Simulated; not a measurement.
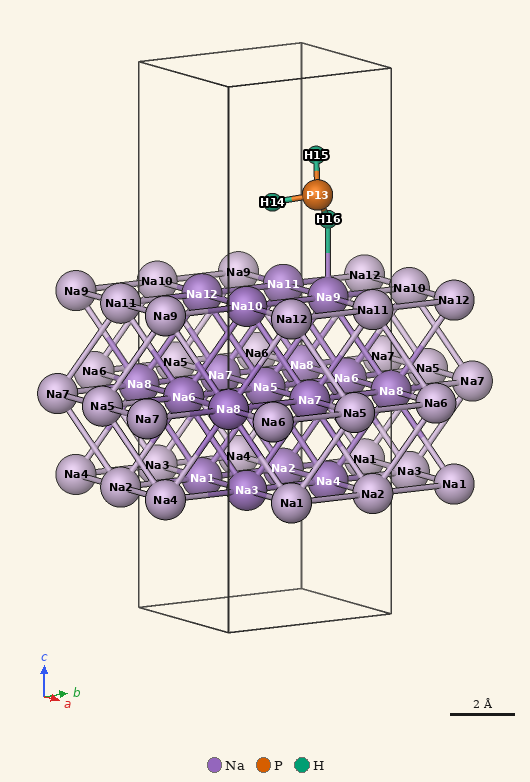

The starting structure (ball-and-stick view of the cell of the calculation, with the vacuum cut short, seen slightly off an axis; neighbours outside the cell are drawn fainter; atoms are numbered from 1 in the order of the input). An atom can appear more than once, as a periodic image.

**Run report: Na12PH3, geometry relaxation (part 1 of 3)**

The run: geometry relaxation of Na12PH3 (slab, 16 atoms in the cell). Method and program: DFT PBE+D3(BJ), scalar-relativistic, plane waves, PAW, no spin polarisation.

The structure derives from an entry of the Crystallography Open Database. The input holds or restrains some coordinates. Forces given for the steps count only the free coordinates. It belongs to a series of runs on one base structure; here: 1 PH3 a cell, inverted, over a top Na site. Figures and captions count atoms from 1; the log counts them from 0 in places.

Input:
```yaml
crystal:
  lattice:
    - [7.0632143068, 0.0, 0.0]
    - [-2.3544047689, 6.6592623111, 0.0]
    - [0.0, 0.0, 25.8447903319]
  atoms:
    - { symbol: Na, position: [0.25, 0.25, 0.3095401393] }
    - { symbol: Na, position: [0.25, 0.75, 0.3095401393] }
    - { symbol: Na, position: [0.75, 0.25, 0.3095401393] }
    - { symbol: Na, position: [0.75, 0.75, 0.3095401393] }
    - { symbol: Na, position: [0.5, 0.5, 0.4231815313] }
    - { symbol: Na, position: [0.5, 0.0, 0.4231815313] }
    - { symbol: Na, position: [0.0, 0.5, 0.4231815313] }
    - { symbol: Na, position: [0.0, 0.0, 0.4231815313] }
    - { symbol: Na, position: [0.75, 0.75, 0.5368068009] }
    - { symbol: Na, position: [0.75, 0.25, 0.5368068009] }
    - { symbol: Na, position: [0.25, 0.75, 0.5368068009] }
    - { symbol: Na, position: [0.25, 0.25, 0.5368068009] }
    - { symbol: P, position: [0.8337598017, 0.6390629762, 0.6681717668] }
    - { symbol: H, position: [0.6758830258, 0.4488866244, 0.6585953687] }
    - { symbol: H, position: [0.734216478, 0.6858955641, 0.7131556875] }
    - { symbol: H, position: [0.75, 0.75, 0.6327642441] }
basis:
  ecutwfc: 420
kpoints:
  mp_grid: { grid: [3, 3, 1] }
hamiltonian:
  xc: pbe
  dispersion: d3bj
scf:
  occupations: { method: gaussian, width: 0.1 }
output:
  forces: true
  eigenvalues: true
  write_density: true
  write_potential: true
  elf: true
  volumetric_format: npy
relax:
  adjacent_minimum: "off"
  f_tol: 0.04
  max_steps: 100
  constraints: [{ sites: [0, 1, 2, 3] }]
efield:
  axis: 3
  dipole_correction: true
  ramp_width: 0.04
```

Run as:
```bash
dft run input.yaml --threads 4 --pin off --max-ram 10240MiB --backend cpu --events-out ev --progress --plain --runs-dir out
```

Log:
```
Engine: dft, aarch64-unknown-linux-gnu
Pseudopotentials: kind: paw
Pseudopotential: Na, paw, valence charge 9, recommended cutoff 420 eV (normal), Na.paw
Pseudopotential: P, paw, valence charge 5, recommended cutoff 420 eV (normal), P.paw
Pseudopotential: H, paw, valence charge 1, recommended cutoff 420 eV (normal), H.paw
Functional definition: PBE
  parameter kappa = 0.804
  parameter beta = 0.06672455060314922
  exchange = pbe_x(kappa = kappa, mu = beta*pi^2/3)
  correlation = pbe_c(beta = beta)
Crystal: 16 atoms, lattice volume = 1215.630 Å³
Basis set: ecut = 420 eV, 23781 PW (Γ), exchange–correlation on 96×96×360 points (8 copies of the dense FFT grid, shifted against one another)
Bands: 74, of which v1, the nominal top of the filled ones, is band 58 counted from 1 (57 counted from 0)
Symmetry: 1 space group operations
Space group: P1 (ITA 1), of the structure as read, at distance tolerance 1.1e-4 Å
k-points: 5 of 9 (time reversal used)
Non-local potential: Na, projectors of the file, l = 0: 3, l = 1: 2, l = 2: 1
Non-local potential: P, projectors of the file, l = 0: 2, l = 1: 2, l = 2: 2
Non-local potential: H, projectors of the file, l = 0: 2, l = 1: 1
PAW form: soft (Blöchl's): semilocal exchange-correlation on the pseudo side does not see the compensation charge
PAW one-centre angular grid: Na, 110 points (default); XC on 64 Gauss nodes
PAW one-centre angular grid: P, 110 points (default); XC on 64 Gauss nodes
PAW one-centre angular grid: H, 110 points (default); XC on 64 Gauss nodes
Initial density: superposition of atomic densities (neutral atoms: chi_scale 0, normalization atom), corrected by the library's trained network
Initial wavefunctions: pseudopotential atomic-orbital guess
Functional: x = pbe(κ = 0.804, μ = 0.2195149727645171), c = pbe(β = 0.06672455060314922)
SCF iter   1: F=—  HF=-18640.627783 eV  |F-HF|=—  |Δ(HF+E_count)|=         —  Δρ=1.14e-3  dr2=7.62e-2  ethr=1.77e-3  p=-0.149 e·Å  D=-2.21e-2 V/Å  ΔV_dip=0.57 eV  dr2_dipole=3.50e-2  V_vac-E_F(+/−)=3.38/2.81 eV  ⟨swp⟩=17.6  Hψ=2720  notcnv=0  defer=1
efield: sawtooth ramp at fractional position 0.9913 (placed from the atoms, in the widest stretch of the axis that holds none; the zero of the levels goes with the place), width 0.0400; the density the first Hamiltonian is built on has a dipole p = -0.149 e·Å; the dipole correction subtracts the counter field D = -2.21e-2 V/Å, which shifts the + side's vacuum level by +0.57 eV against the − side's; the planar-averaged density in the ramp window peaks in size at 1.2e-5 e/Å³
preconditioner: auto → LDOS  [insulator: Δε(μ)=0.296 eV  Ē_g=4.544 eV  σ=0.100 eV  W_gap=0.82  n_scr=122 (ndim 8)  ℏωp=4.5 eV  f_vac=0.552  D(μ)=5.42/eV (n_scr^D=6)  ε∞_Penn≈2.0  β→1.0]
SCF iter   2: F=—  HF=-18640.627926 eV  |F-HF|=—  |Δ(HF+E_count)|=   1.43e-4  Δρ=7.35e-4  dr2=1.39e-1  ethr=6.57e-5  p=0.151 e·Å  D=2.24e-2 V/Å  ΔV_dip=-0.58 eV  dr2_dipole=9.16e-2  V_vac-E_F(+/−)=2.48/3.06 eV  ⟨swp⟩=2.2  Hψ=507  notcnv=0  defer=49
SCF iter   3: F=—  HF=-18640.615862 eV  |F-HF|=—  |Δ(HF+E_count)|=   1.21e-2  Δρ=2.71e-4  dr2=2.65e-3  ethr=6.57e-5  p=0.054 e·Å  D=7.96e-3 V/Å  ΔV_dip=-0.21 eV  dr2_dipole=1.99e-6  V_vac-E_F(+/−)=2.71/2.92 eV  ⟨swp⟩=2.0  Hψ=376  notcnv=0  defer=49
SCF iter   4: F=—  HF=-18640.616135 eV  |F-HF|=—  |Δ(HF+E_count)|=   2.73e-4  Δρ=2.51e-4  dr2=1.85e-3  ethr=2.28e-6  p=0.068 e·Å  D=1.02e-2 V/Å  ΔV_dip=-0.26 eV  dr2_dipole=1.88e-4  V_vac-E_F(+/−)=2.64/2.90 eV  ⟨swp⟩=3.0  Hψ=513  notcnv=0  defer=41
SCF iter   5: F=—  HF=-18640.615614 eV  |F-HF|=—  |Δ(HF+E_count)|=   5.21e-4  Δρ=4.11e-5  dr2=8.20e-5  ethr=1.60e-6  p=0.062 e·Å  D=9.24e-3 V/Å  ΔV_dip=-0.24 eV  dr2_dipole=4.20e-6  V_vac-E_F(+/−)=2.67/2.91 eV  ⟨swp⟩=2.8  Hψ=375  notcnv=0  defer=41
SCF iter   6: F=-18640.615621 eV  HF=-18640.615622 eV  |F-HF|=1.22e-6  |Δ(HF+E_count)|=   8.48e-6  Δρ=1.46e-5  dr2=6.25e-6  ethr=3.45e-8  p=0.062 e·Å  D=9.26e-3 V/Å  ΔV_dip=-0.24 eV  dr2_dipole=1.26e-8  V_vac-E_F(+/−)=2.67/2.91 eV  ⟨swp⟩=25.6  Hψ=3785  notcnv=0
SCF 1 converged in 6 iterations: F = -18640.615621 eV  dr2 = 6.25e-6
  greatest PAW one-centre occupation: 0.999 electrons in one spin orbital (limit 2), on the Na atom at site 11 (counted from 0), in its partial waves of l = 0
relax step   1: F+E_penalty+E_count = -18640.61562089 eV  Δ(F+E_penalty+E_count) = +0.000e0 eV  max|allowed force component| = 4.042e-1 eV/Å  Δτ_max = 0.0000 Å  (6 SCF iters, dr2 threshold 4.00e-5 eV, accepted)
Initial density: handed on by an earlier stage of this run
Initial wavefunctions: those handed on with the density
iter 1 solved again at ethr=1.02e-5 eV; its pass at ethr=3.10e-3 eV (dr2=1.18e-2 eV) is discarded
SCF iter   1: F=—  HF=-18640.637506 eV  |F-HF|=—  |Δ(HF+E_count)|=         —  Δρ=1.09e-3  dr2=1.19e-2  ethr=1.02e-5  p=0.062 e·Å  D=9.26e-3 V/Å  ΔV_dip=-0.24 eV  dr2_dipole=9.72e-7  V_vac-E_F(+/−)=2.67/2.91 eV  ⟨swp⟩=2.4  Hψ=1009  notcnv=0  defer=45
efield: sawtooth ramp at fractional position 0.9913 (handed on by an earlier solve), width 0.0400; the density the first Hamiltonian is built on has a dipole p = 0.062 e·Å; the dipole correction subtracts the counter field D = 9.26e-3 V/Å, which shifts the + side's vacuum level by -0.24 eV against the − side's; the planar-averaged density in the ramp window peaks in size at 8.6e-6 e/Å³
preconditioner: auto → LDOS  [insulator: Δε(μ)=0.276 eV  Ē_g=4.643 eV  σ=0.100 eV  W_gap=0.78  n_scr=122 (ndim 8)  ℏωp=4.5 eV  f_vac=0.553  D(μ)=5.20/eV (n_scr^D=6)  ε∞_Penn≈1.9  β→1.0]
SCF iter   2: F=—  HF=-18640.636107 eV  |F-HF|=—  |Δ(HF+E_count)|=   1.40e-3  Δρ=4.96e-4  dr2=4.84e-3  ethr=1.02e-5  p=0.068 e·Å  D=1.02e-2 V/Å  ΔV_dip=-0.26 eV  dr2_dipole=1.28e-5  V_vac-E_F(+/−)=2.64/2.91 eV  ⟨swp⟩=3.0  Hψ=390  notcnv=0  defer=45
SCF iter   3: F=—  HF=-18640.634119 eV  |F-HF|=—  |Δ(HF+E_count)|=   1.99e-3  Δρ=6.28e-5  dr2=5.47e-5  ethr=4.17e-6  p=0.062 e·Å  D=9.26e-3 V/Å  ΔV_dip=-0.24 eV  dr2_dipole=4.61e-7  V_vac-E_F(+/−)=2.67/2.91 eV  ⟨swp⟩=3.0  Hψ=383  notcnv=0  defer=45
SCF iter   4: F=-18640.634106 eV  HF=-18640.634111 eV  |F-HF|=5.75e-6  |Δ(HF+E_count)|=   7.33e-6  Δρ=1.80e-5  dr2=7.94e-6  ethr=8.80e-9  p=0.064 e·Å  D=9.51e-3 V/Å  ΔV_dip=-0.25 eV  dr2_dipole=6.23e-7  V_vac-E_F(+/−)=2.66/2.91 eV  ⟨swp⟩=23.8  Hψ=3524  notcnv=0
SCF 2 converged in 4 iterations: F = -18640.634106 eV  dr2 = 7.94e-6
relax step   2: F+E_penalty+E_count = -18640.63410563 eV  Δ(F+E_penalty+E_count) = -1.848e-2 eV  max|allowed force component| = 2.542e-1 eV/Å  Δτ_max = 0.0447 Å  (4 SCF iters, dr2 threshold 1.02e-5 eV, accepted)
[... from here on the SCF iterations and repeated set-up lines of each step are left out, up to the last step ...]
SCF 3 converged in 6 iterations: F = -18640.644429 eV  dr2 = 9.45e-8
relax step   3: F+E_penalty+E_count = -18640.64442894 eV  Δ(F+E_penalty+E_count) = -1.032e-2 eV  max|allowed force component| = 7.885e-2 eV/Å  Δτ_max = 0.0550 Å  (6 SCF iters, dr2 threshold 4.04e-6 eV, accepted)
SCF 4 converged in 7 iterations: F = -18640.654624 eV  dr2 = 8.83e-8
relax step   4: F+E_penalty+E_count = -18640.65462439 eV  Δ(F+E_penalty+E_count) = -1.020e-2 eV  max|allowed force component| = 4.462e-2 eV/Å  Δτ_max = 0.1213 Å  (7 SCF iters, accepted)
SCF 5 converged in 9 iterations: F = -18640.658615 eV  dr2 = 1.37e-10
relax step   5: F+E_penalty+E_count = -18640.65861479 eV  Δ(F+E_penalty+E_count) = -3.990e-3 eV  max|allowed force component| = 3.280e-2 eV/Å  Δτ_max = 0.1145 Å  (9 SCF iters, accepted)
SCF 6 converged in 9 iterations: F = -18640.661511 eV  dr2 = 3.59e-10
relax step   6: F+E_penalty+E_count = -18640.66151117 eV  Δ(F+E_penalty+E_count) = -2.896e-3 eV  max|allowed force component| = 3.697e-2 eV/Å  Δτ_max = 0.1193 Å  (9 SCF iters, accepted)
SCF 7 converged in 9 iterations: F = -18640.664251 eV  dr2 = 2.35e-10
relax step   7: F+E_penalty+E_count = -18640.66425059 eV  Δ(F+E_penalty+E_count) = -2.739e-3 eV  max|allowed force component| = 1.764e-1 eV/Å  Δτ_max = 0.1603 Å  (9 SCF iters, accepted)
SCF 8 converged in 5 iterations: F = -18640.667374 eV  dr2 = 4.82e-7
relax step   8: F+E_penalty+E_count = -18640.66737359 eV  Δ(F+E_penalty+E_count) = -3.123e-3 eV  max|allowed force component| = 1.272e-1 eV/Å  Δτ_max = 0.0604 Å  (5 SCF iters, dr2 threshold 3.11e-5 eV, accepted)
SCF 9 converged in 7 iterations: F = -18640.673088 eV  dr2 = 5.59e-8
relax step   9: F+E_penalty+E_count = -18640.67308841 eV  Δ(F+E_penalty+E_count) = -5.715e-3 eV  max|allowed force component| = 1.074e-1 eV/Å  Δτ_max = 0.1949 Å  (7 SCF iters, dr2 threshold 8.42e-6 eV, accepted)
SCF 10 converged in 7 iterations: F = -18640.675275 eV  dr2 = 1.83e-8
relax step  10: F+E_penalty+E_count = -18640.67527474 eV  Δ(F+E_penalty+E_count) = -2.186e-3 eV  max|allowed force component| = 2.335e-1 eV/Å  Δτ_max = 0.1948 Å  (7 SCF iters, dr2 threshold 6.00e-6 eV, accepted)
SCF 11 converged in 5 iterations: F = -18640.678509 eV  dr2 = 1.23e-6
relax step  11: F+E_penalty+E_count = -18640.67850875 eV  Δ(F+E_penalty+E_count) = -3.234e-3 eV  max|allowed force component| = 1.712e-1 eV/Å  Δτ_max = 0.0800 Å  (5 SCF iters, dr2 threshold 3.89e-5 eV, accepted)
SCF 12 converged in 5 iterations: F = -18640.684485 eV  dr2 = 6.61e-6
relax step  12: F+E_penalty+E_count = -18640.68448454 eV  Δ(F+E_penalty+E_count) = -5.976e-3 eV  max|allowed force component| = 8.272e-2 eV/Å  Δτ_max = 0.1952 Å  (5 SCF iters, dr2 threshold 1.58e-5 eV, accepted)
SCF 13 converged in 9 iterations: F = -18640.689892 eV  dr2 = 9.17e-11
relax step  13: F+E_penalty+E_count = -18640.68989239 eV  Δ(F+E_penalty+E_count) = -5.408e-3 eV  max|allowed force component| = 8.197e-2 eV/Å  Δτ_max = 0.1950 Å  (9 SCF iters, accepted)
SCF 14 converged in 9 iterations: F = -18640.694952 eV  dr2 = 1.49e-10
relax step  14: F+E_penalty+E_count = -18640.69495156 eV  Δ(F+E_penalty+E_count) = -5.059e-3 eV  max|allowed force component| = 9.813e-2 eV/Å  Δτ_max = 0.1982 Å  (9 SCF iters, accepted)
SCF 15 converged in 6 iterations: F = -18640.698917 eV  dr2 = 1.47e-7
relax step  15: F+E_penalty+E_count = -18640.69891659 eV  Δ(F+E_penalty+E_count) = -3.965e-3 eV  max|allowed force component| = 1.281e-1 eV/Å  Δτ_max = 0.1949 Å  (6 SCF iters, dr2 threshold 9.46e-6 eV, accepted)
SCF 16 converged in 5 iterations: F = -18640.702496 eV  dr2 = 6.06e-6
relax step  16: F+E_penalty+E_count = -18640.70249584 eV  Δ(F+E_penalty+E_count) = -3.579e-3 eV  max|allowed force component| = 1.553e-1 eV/Å  Δτ_max = 0.1921 Å  (5 SCF iters, dr2 threshold 1.64e-5 eV, accepted)
SCF 17 converged in 5 iterations: F = -18640.705936 eV  dr2 = 6.70e-6
relax step  17: F+E_penalty+E_count = -18640.70593558 eV  Δ(F+E_penalty+E_count) = -3.440e-3 eV  max|allowed force component| = 1.523e-1 eV/Å  Δτ_max = 0.1947 Å  (5 SCF iters, dr2 threshold 2.41e-5 eV, accepted)
SCF 18 converged in 5 iterations: F = -18640.708970 eV  dr2 = 8.15e-6
relax step  18: F+E_penalty+E_count = -18640.70897015 eV  Δ(F+E_penalty+E_count) = -3.035e-3 eV  max|allowed force component| = 1.886e-1 eV/Å  Δτ_max = 0.1960 Å  (5 SCF iters, dr2 threshold 2.23e-5 eV, accepted)
SCF 19 converged in 5 iterations: F = -18640.711317 eV  dr2 = 8.62e-6
relax step  19: F+E_penalty+E_count = -18640.71131708 eV  Δ(F+E_penalty+E_count) = -2.347e-3 eV  max|allowed force component| = 1.768e-1 eV/Å  Δτ_max = 0.1948 Å  (5 SCF iters, dr2 threshold 3.42e-5 eV, accepted)
SCF 20 converged in 5 iterations: F = -18640.712860 eV  dr2 = 8.98e-6
relax step  20: F+E_penalty+E_count = -18640.71286026 eV  Δ(F+E_penalty+E_count) = -1.543e-3 eV  max|allowed force component| = 2.088e-1 eV/Å  Δτ_max = 0.1951 Å  (5 SCF iters, dr2 threshold 2.75e-5 eV, accepted)
SCF 21 converged in 5 iterations: F = -18640.714338 eV  dr2 = 2.20e-6
relax step  21: F+E_penalty+E_count = -18640.71433798 eV  Δ(F+E_penalty+E_count) = -1.478e-3 eV  max|allowed force component| = 2.113e-1 eV/Å  Δτ_max = 0.0993 Å  (5 SCF iters, dr2 threshold 3.83e-5 eV, accepted)
SCF 22 converged in 5 iterations: F = -18640.715704 eV  dr2 = 1.14e-6
relax step  22: F+E_penalty+E_count = -18640.71570362 eV  Δ(F+E_penalty+E_count) = -1.366e-3 eV  max|allowed force component| = 1.138e-1 eV/Å  Δτ_max = 0.0802 Å  (5 SCF iters, dr2 threshold 4.46e-5 eV, accepted)
SCF 23 converged in 6 iterations: F = -18640.717121 eV  dr2 = 8.81e-8
relax step  23: F+E_penalty+E_count = -18640.71712129 eV  Δ(F+E_penalty+E_count) = -1.418e-3 eV  max|allowed force component| = 4.216e-2 eV/Å  Δτ_max = 0.1236 Å  (6 SCF iters, dr2 threshold 3.76e-6 eV, accepted)
SCF 24 converged in 9 iterations: F = -18640.718011 eV  dr2 = 2.97e-10
relax step  24: F+E_penalty+E_count = -18640.71801117 eV  Δ(F+E_penalty+E_count) = -8.899e-4 eV  max|allowed force component| = 3.436e-2 eV/Å  Δτ_max = 0.1602 Å  (9 SCF iters, accepted)
SCF 25 converged in 9 iterations: F = -18640.718628 eV  dr2 = 5.75e-10
relax step  25: F+E_penalty+E_count = -18640.71862823 eV  Δ(F+E_penalty+E_count) = -6.171e-4 eV  max|allowed force component| = 5.396e-2 eV/Å  Δτ_max = 0.1970 Å  (9 SCF iters, accepted)
SCF 26 converged in 6 iterations: F = -18640.718907 eV  dr2 = 9.64e-8
relax step  26: F+E_penalty+E_count = -18640.71890693 eV  Δ(F+E_penalty+E_count) = -2.787e-4 eV  max|allowed force component| = 6.185e-2 eV/Å  Δτ_max = 0.1003 Å  (6 SCF iters, dr2 threshold 1.93e-6 eV, accepted)
SCF 27 converged in 6 iterations: F = -18640.719244 eV  dr2 = 7.44e-8
relax step  27: F+E_penalty+E_count = -18640.71924374 eV  Δ(F+E_penalty+E_count) = -3.368e-4 eV  max|allowed force component| = 5.194e-2 eV/Å  Δτ_max = 0.1159 Å  (6 SCF iters, dr2 threshold 3.82e-6 eV, accepted)
SCF 28 converged in 8 iterations: F = -18640.719498 eV  dr2 = 2.13e-9
relax step  28: F+E_penalty+E_count = -18640.71949763 eV  Δ(F+E_penalty+E_count) = -2.539e-4 eV  max|allowed force component| = 3.020e-2 eV/Å  Δτ_max = 0.1422 Å  (8 SCF iters, dr2 threshold 1.90e-6 eV, accepted)
iter 1 solved again at ethr=2.83e-12 eV; its pass at ethr=3.10e-3 eV (dr2=3.29e-9 eV) is discarded
SCF iter   1: F=—  HF=-18640.719645 eV  |F-HF|=—  |Δ(HF+E_count)|=         —  Δρ=3.56e-7  dr2=3.28e-9  ethr=2.83e-12  p=0.123 e·Å  D=1.83e-2 V/Å  ΔV_dip=-0.47 eV  dr2_dipole=5.06e-10  V_vac-E_F(+/−)=2.44/2.91 eV  ⟨swp⟩=2.0  Hψ=1106  notcnv=0
efield: sawtooth ramp at fractional position 0.9913 (handed on by an earlier solve), width 0.0400; the density the first Hamiltonian is built on has a dipole p = 0.123 e·Å; the dipole correction subtracts the counter field D = 1.83e-2 V/Å, which shifts the + side's vacuum level by -0.47 eV against the − side's; the planar-averaged density in the ramp window peaks in size at 7.0e-6 e/Å³
SCF iter   2: F=—  HF=-18640.719498 eV  |F-HF|=—  |Δ(HF+E_count)|=   1.47e-4  Δρ=3.30e-7  dr2=3.31e-9  ethr=2.83e-12  p=0.123 e·Å  D=1.83e-2 V/Å  ΔV_dip=-0.47 eV  dr2_dipole=1.03e-9  V_vac-E_F(+/−)=2.44/2.91 eV  ⟨swp⟩=10.2  Hψ=2573  notcnv=0
SCF iter   3: F=-18640.719498 eV  HF=-18640.719498 eV  |F-HF|=2.44e-10  |Δ(HF+E_count)|=  4.77e-10  Δρ=1.06e-7  dr2=1.87e-10  ethr=2.83e-12  p=0.123 e·Å  D=1.83e-2 V/Å  ΔV_dip=-0.47 eV  dr2_dipole=6.93e-12  V_vac-E_F(+/−)=2.44/2.91 eV  ⟨swp⟩=7.0  Hψ=1792  notcnv=0
SCF 29 converged in 3 iterations: F = -18640.719498 eV  dr2 = 1.87e-10
relax step  29: F+E_penalty+E_count = -18640.71949763 eV  Δ(F+E_penalty+E_count) = -6.876e-10 eV  max|allowed force component| = 3.020e-2 eV/Å  Δτ_max = 0.0000 Å  (3 SCF iters, accepted)
```

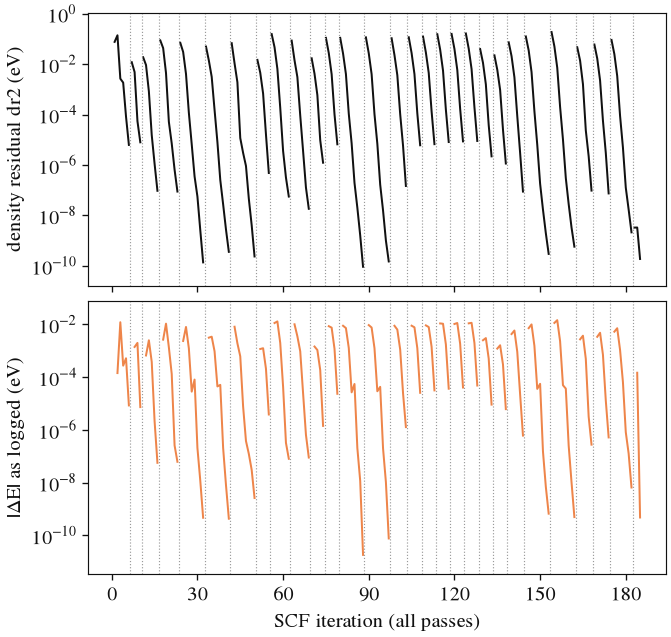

Convergence of the self-consistent field: density residual dr2 and size of the energy change against the SCF iteration. The dotted lines part the SCF passes of the relaxation: geometry steps, rejected trials and re-solves on a re-selected basis. The 29 passes take 3 to 9 iterations each, 185 in all.

Time and hardware: the PBE+D3(BJ) relaxation behind this (16 atoms in its input) took 5.9 min of wall time on 4 threads of Arm Neoverse V2, with a peak memory of 2.2 GiB. The host was shared, so the time is rough. The program was a development build.
